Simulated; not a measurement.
# Geometry relaxation of H$_{2}$

System: H$_{2}$.
Method: RKS PBE0-D4/def2-TZVP.

Figures and captions count atoms from 1; the log counts them from 0 in places.

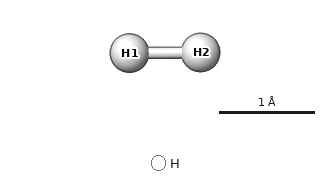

Figure 1. The starting structure (ball-and-stick view, seen on its broad side; atoms are numbered from 1 in the order of the input). Bond lengths as drawn: H–H 0.75 Å.

**Input**
```yaml
crystal:
  periodic: [false, false, false]
  atoms:
    - {symbol: H, position_ang: [0.778169, 1.123914, 1.853085]}
    - {symbol: H, position_ang: [0.082622, 1.391022, 1.764021]}
basis:
  gaussian: {orbitals: def2-TZVP}
hamiltonian: {xc: pbe0, dispersion: d4}
relax: {f_tol: 0.005, max_steps: 200}
```

Run on 4 threads of Arm Neoverse V1, 23 GiB of memory available, shared host.

Run as:
```bash
dft run in.yaml --threads 4 --pin off --events-out ev --progress --plain --max-ram 9574MiB
```

**Log**
```
Functional definition: PBE0
  name "PBE0"
  cite "Adamo & Barone, J. Chem. Phys. 110, 6158 (1999) doi:10.1063/1.478522"
  cite "Perdew, Burke & Ernzerhof, Phys. Rev. Lett. 77, 3865 (1996) doi:10.1103/PhysRevLett.77.3865"
  parent pbe
  parameter a = 0.25
  parameter kappa = 0.804
  parameter beta = 0.06672455060314922
  exchange = (1 - a)*pbe_x(kappa = kappa, mu = beta*pi^2/3) + a*exact_x
  correlation = pbe_c(beta = beta)
88 factors; their error is unknown
mean field evaluation 1: about -31.7052 eV, gradient 5.0e0 eV
mean field evaluation 2: about -31.7885 eV, gradient 7.3e-1 eV
mean field evaluation 4: about -31.7883 eV, gradient 5.9e-2 eV
mean field evaluation 8: about -31.7883 eV, gradient 1.7e-5 eV
mean field -31.78832653 eV, -1.1681994530 hartree, gradient 1.7e-5 eV, S^2 0.000000; 0 other end points of the search recorded, 0 dependent functions left out
the calculation of the forces begins
reference -31.78834242 eV, -1.1682000370 hartree; 1, 1 occupied and 11, 11 virtual orbitals, 88 factors
relax step   1: F+E_penalty+E_count = -31.78993460 eV  Δ(F+E_penalty+E_count) = +0.000e0 eV  max|allowed force component| = 1.407e-1 eV/Å  Δτ_max = 0.0000 Å  (15 SCF iters, accepted)
these checks for a lower state are left out or cut short: starts, cluster_reference, orbital_swaps, neighbouring_geometries, increment
88 factors; their error is unknown
mean field evaluation 16: about -31.7887 eV, gradient 8.2e-6 eV
mean field -31.78865263 eV, -1.1682114372 hartree, gradient 8.2e-6 eV, S^2 0.000000; 0 other end points of the search recorded, 0 dependent functions left out
the calculation of the forces begins
reference -31.78866850 eV, -1.1682120201 hartree; 1, 1 occupied and 11, 11 virtual orbitals, 88 factors
relax step   2: F+E_penalty+E_count = -31.79025920 eV  Δ(F+E_penalty+E_count) = -3.246e-4 eV  max|allowed force component| = 2.498e-3 eV/Å  Δτ_max = 0.0021 Å  (18 SCF iters, accepted)
88 factors; their error is unknown
mean field -31.78865263 eV, -1.1682114372 hartree, gradient 8.1e-6 eV, S^2 0.000000; 1 other end points of the search recorded, 0 dependent functions left out
the calculation of the forces begins
reference -31.78866850 eV, -1.1682120201 hartree; 1, 1 occupied and 11, 11 virtual orbitals, 88 factors
Total energy: -31.79027506 eV, -1.1682710603 hartree
Atom 0 at     0.776229     1.124659     1.852837 Å, force    -0.002498     0.000959    -0.000320 eV/Å
Atom 1 at     0.084562     1.390277     1.764269 Å, force     0.002498    -0.000959     0.000320 eV/Å
Dipole moment:    -0.000000     0.000000     0.000000 e Å
```

**Trajectory as extended XYZ (Å, eV, eV/Å), 2 frames, from step=1 to step=2**
```
2
Properties=species:S:1:pos:R:3:forces:R:3 step=1 energy=-31.78993
H     0.7782    1.1239    1.8531   -0.1407   0.0540  -0.0180
H     0.0826    1.3910    1.7640    0.1407  -0.0540   0.0180
2
Properties=species:S:1:pos:R:3:forces:R:3 step=2 energy=-31.79026
H     0.7762    1.1247    1.8528   -0.0025   0.0010  -0.0003
H     0.0846    1.3903    1.7643    0.0025  -0.0010   0.0003
```

**Key numbers**

```json
{"quantity": "outcome", "value": "converged"}
{"quantity": "total energy", "value": "−31.7903 eV"}
{"quantity": "mean-field energy", "value": "−31.7887 eV"}
{"quantity": "dispersion energy", "value": "−0.0016 eV"}
{"quantity": "SCF solution under orbital rotations", "value": "stable"}
{"quantity": "largest force (length of the vector) at the end", "value": "0.003 eV/Å"}
{"quantity": "dipole moment", "value": "0.00 D"}
{"quantity": "peak memory", "value": "0.54 GiB"}
```

Time and hardware: the PBE0-D4/def2-TZVP relaxation behind this (2 atoms in its input) took 0.15 s (wall time) on 4 threads of Arm Neoverse V1. The machine was shared with other jobs. The program was a development build.
